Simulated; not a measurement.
# GaF (triplet): one geometry, many settings

What do other methods and options give for GaF (triplet) at this geometry, and how long do they take?

Computed with an electronic-structure code, Gaussian basis. Level: the settings change from run to run.

28 further runs of the same task are left out: 12 for a known fault of the program, 6 that didn't finish, 10 set aside as unsound or not needed.

## 1. What is computed

The geometry is a PBE0/def2-TZVP stationary point (not a proven minimum). No spin-orbit coupling is included. The filled d shell of Ga may be among the frozen orbitals whatever the setting's name suggests; the logs give the count.

2 atoms, charge 0, spin multiplicity 3.

Atoms are counted from 1 here; the program's logs count them from 0.

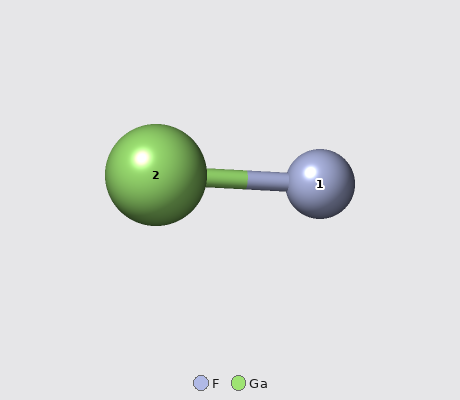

The structure; fluorine light blue, gallium green; atoms are numbered from 1 in the order of the file.

## 2. HF/cc-pVDZ

The input, in.yaml:

```yaml
crystal:
  periodic: [false, false, false]
  atoms:
    - {symbol: F, position_ang: [0.000000, 0.000000, 0.000000]}
    - {symbol: Ga, position_ang: [0.000000, 0.000000, 1.763700]}
basis:
  gaussian: {orbitals: cc-pVDZ}
magnetization: {spin_polarized: false, initial_magnetization: 2}
hamiltonian: {xc: hf}
output: {orbitals: {seedname: orbitals}}
```

On the command line:

```bash
$ dft run in.yaml --threads 1 --pin off --events-out ev --progress --plain --max-ram 2393MiB
```

The log of the run:

```text
Functional definition: HF
  name "HF"
  cite "Fock, Z. Phys. 61, 126 (1930) doi:10.1007/BF01340294"
  parent pbe
  exchange = exact_x
  correlation = 0
458 factors; integrals over basis functions are off by at most 9.0e-4 eV
mean field evaluation 1: about -55035.7475 eV, gradient 2.6e1 eV
mean field evaluation 2: about -55035.7654 eV, gradient 2.6e1 eV
mean field evaluation 4: about -55037.7696 eV, gradient 2.1e0 eV
mean field evaluation 8: about -55037.8279 eV, gradient 2.3e-1 eV
mean field evaluation 16: about -55029.5895 eV, gradient 4.1e1 eV
mean field -55037.82819944 eV, -2022.6028803494 hartree, gradient 2.7e-5 eV, S^2 2.000000; 0 other end points of the search recorded, 0 dependent functions left out
reference -55037.82819944 eV, -2022.6028803494 hartree; 21, 19 occupied and 20, 22 virtual orbitals, 458 factors
Total energy: -55037.82819944 eV, -2022.6028803494 hartree
```

Run time: 3.1 s. Hardware: 1 thread of Intel Xeon at 2.50GHz, shared host.

## 3. MP2 on ROHF/cc-pVDZ

The input, in.yaml:

```yaml
crystal:
  periodic: [false, false, false]
  atoms:
    - {symbol: F, position_ang: [0.000000, 0.000000, 0.000000]}
    - {symbol: Ga, position_ang: [0.000000, 0.000000, 1.763700]}
basis:
  gaussian: {orbitals: cc-pVDZ, fitting: {mean_field: def2-universal-jkfit}}
magnetization: {spin_polarized: false, initial_magnetization: 2}
correlation: {method: mp2, electrons: outside_noble_gas}
accuracy: high
```

Launched as before.

The log of the run, shortened:

```text
Functional definition: HF
  name "HF"
  cite "Fock, Z. Phys. 61, 126 (1930) doi:10.1007/BF01340294"
  parent pbe
[...]
343 factors; integrals over basis functions are off by at most 1.9e-1 eV
[...]
mean field -55037.82487756 eV, -2022.6027582728 hartree, gradient 1.6e-8 eV, S^2 2.000000; 8 other end points of the search recorded, 0 dependent functions left out
[...]
15 core orbitals not correlated, not the lowest: weight in the atoms' cores, before any rotation towards them, 0.957 or more for the frozen orbitals, at most 0.049 for the correlated occupied ones
reference -55037.82487756 eV, -2022.6027582728 hartree; 6, 4 occupied and 20, 22 virtual orbitals, 343 factors
second order -5.89785133 eV of doubles, -0.01225713 eV of singles
Total energy: -55043.73498603 eV, -2022.8199507528 hartree
```

It took 19 s on 1 thread of Intel Xeon at 2.50GHz, shared host.

## 4. BCCD on UHF/aug-cc-pVDZ

The input, in.yaml:

```yaml
crystal:
  periodic: [false, false, false]
  atoms:
    - {symbol: F, position_ang: [0.000000, 0.000000, 0.000000]}
    - {symbol: Ga, position_ang: [0.000000, 0.000000, 1.763700]}
basis:
  gaussian: {orbitals: aug-cc-pVDZ}
magnetization: {spin_polarized: true, initial_magnetization: 2}
correlation: {method: bccd, electrons: outside_noble_gas}
accuracy: high
output: {forces: true}
```

Launched as before.

The log of the run, shortened:

```text
Functional definition: HF
  name "HF"
  cite "Fock, Z. Phys. 61, 126 (1930) doi:10.1007/BF01340294"
  parent pbe
[...]
1079 factors; integrals over basis functions are off by at most 4.1e-9 eV
[...]
mean field -55038.31839459 eV, -2022.6208946891 hartree, gradient 4.2e-8 eV, S^2 2.003505; 9 other end points of the search recorded, 0 dependent functions left out
determinant -55038.31839459 eV, -2022.6208946891 hartree, with singles and doubles -55044.83370742 eV, -2022.8603280194 hartree
determinant -55035.54587749 eV, -2022.5190065651 hartree, with singles and doubles -55042.31760519 eV, -2022.7678629677 hartree
determinant -55034.65044073 eV, -2022.4860998708 hartree, with singles and doubles -55040.45230685 eV, -2022.6993145182 hartree
determinant -55034.48953410 eV, -2022.4801866613 hartree, with singles and doubles -55040.30204903 eV, -2022.6937926450 hartree
15 core orbitals not correlated, not the lowest: weight in the atoms' cores, before any rotation towards them, 0.963 or more for the frozen orbitals, at most 0.047 for the correlated occupied ones
reference -55038.31839459 eV, -2022.6208946891 hartree; 6, 4 occupied and 38, 40 virtual orbitals, 1079 factors
second order -6.46885633 eV of doubles, -0.00000000 eV of singles
cycle   1  -6.49107891 eV  change   -7.3e-2 eV  update   2.2e-2
[...]
cycle  21  -6.50359057 eV  change   3.6e-10 eV  update  8.3e-10
[...]
Total energy: -55044.82198517 eV, -2022.8598972344 hartree
Atom 0 at     0.000000     0.000000     0.000000 Å, force    -0.000000    -0.000000    -0.388970 eV/Å
Atom 1 at     0.000000     0.000000     1.763700 Å, force     0.000000     0.000000     0.388970 eV/Å
Dipole moment:    -0.000000    -0.000000     0.496294 e Å
```

Run time: 1.9 min. Hardware: 1 thread of Intel Xeon at 2.50GHz, shared host; peak memory 0.38 GiB.

From the report: ⟨S²⟩ of the determinant 2.004 (pure triplet: 2.00); correlation -6.5036 eV; largest double amplitude 0.03.

## 5. BCCD(T) on ROHF/def2-SVP

The input, in.yaml:

```yaml
crystal:
  periodic: [false, false, false]
  atoms:
    - {symbol: F, position_ang: [0.000000, 0.000000, 0.000000]}
    - {symbol: Ga, position_ang: [0.000000, 0.000000, 1.763700]}
basis:
  gaussian: {orbitals: def2-SVP}
magnetization: {spin_polarized: false, initial_magnetization: 2}
correlation: {method: bccd_t, electrons: outside_noble_gas}
accuracy: high
output: {forces: true}
```

Launched as before.

The log of the run, shortened:

```text
Functional definition: HF
  name "HF"
  cite "Fock, Z. Phys. 61, 126 (1930) doi:10.1007/BF01340294"
  parent pbe
[...]
758 factors; integrals over basis functions are off by at most 4.5e-9 eV
[...]
mean field -55029.60891021 eV, -2022.3008270417 hartree, gradient 1.2e-8 eV, S^2 2.000000; 9 other end points of the search recorded, 0 dependent functions left out
[...]
determinant -55029.60891021 eV, -2022.3008270417 hartree, with singles and doubles -55035.60284931 eV, -2022.5211002405 hartree
determinant -55026.36523427 eV, -2022.1816241494 hartree, with singles and doubles -55032.65500612 eV, -2022.4127690016 hartree
determinant -55025.82413807 eV, -2022.1617392310 hartree, with singles and doubles -55031.40978190 eV, -2022.3670078554 hartree
determinant -55025.67132794 eV, -2022.1561235623 hartree, with singles and doubles -55031.25947153 eV, -2022.3614840513 hartree
15 core orbitals not correlated, not the lowest: weight in the atoms' cores, before any rotation towards them, 0.949 or more for the frozen orbitals, at most 0.055 for the correlated occupied ones
reference -55029.60891021 eV, -2022.3008270417 hartree; 6, 4 occupied and 25, 27 virtual orbitals, 758 factors
second order -5.87406399 eV of doubles, -0.01132944 eV of singles
cycle   1  -5.96599119 eV  change    2.8e-2 eV  update   1.5e-2
[...]
cycle  21  -5.96753712 eV  change  -4.2e-10 eV  update  5.5e-10
perturbative correction -0.14105069 eV, -0.0051835174 hartree
[...]
Total energy: -55035.71749802 eV, -2022.5253135032 hartree
Atom 0 at     0.000000     0.000000     0.000000 Å, force     0.000000    -0.000000    -0.199532 eV/Å
Atom 1 at     0.000000     0.000000     1.763700 Å, force    -0.000000     0.000000     0.199532 eV/Å
Dipole moment:     0.000000    -0.000000     0.510395 e Å
```

Wall time 57 s (1 thread of Intel Xeon at 2.50GHz, shared host).

From the report: correlation -6.1086 eV; largest double amplitude 0.04.

## 6. All runs side by side

```
                   level         correlated  functions  energy (eV)     time
              HF/cc-pVDZ                            41  -55037.8282    3.1 s
     MP2 on ROHF/cc-pVDZ  outside noble gas         41  -55043.7350     19 s
 BCCD on UHF/aug-cc-pVDZ  outside noble gas         59  -55044.8220  1.9 min
BCCD(T) on ROHF/def2-SVP  outside noble gas         46  -55035.7175     57 s
```

## 7. Outcome

| quantity | value |
| --- | --- |
| runs | 4 |
| quickest | HF/cc-pVDZ, 3.1 s |
| slowest | BCCD on UHF/aug-cc-pVDZ, 1.9 min |

What this shows: Total energies in different bases, with other cores or another treatment of relativity can't be set against each other. BCCD on UHF/aug-cc-pVDZ took 37 times as long as HF/cc-pVDZ; the jobs differ in more than the method.
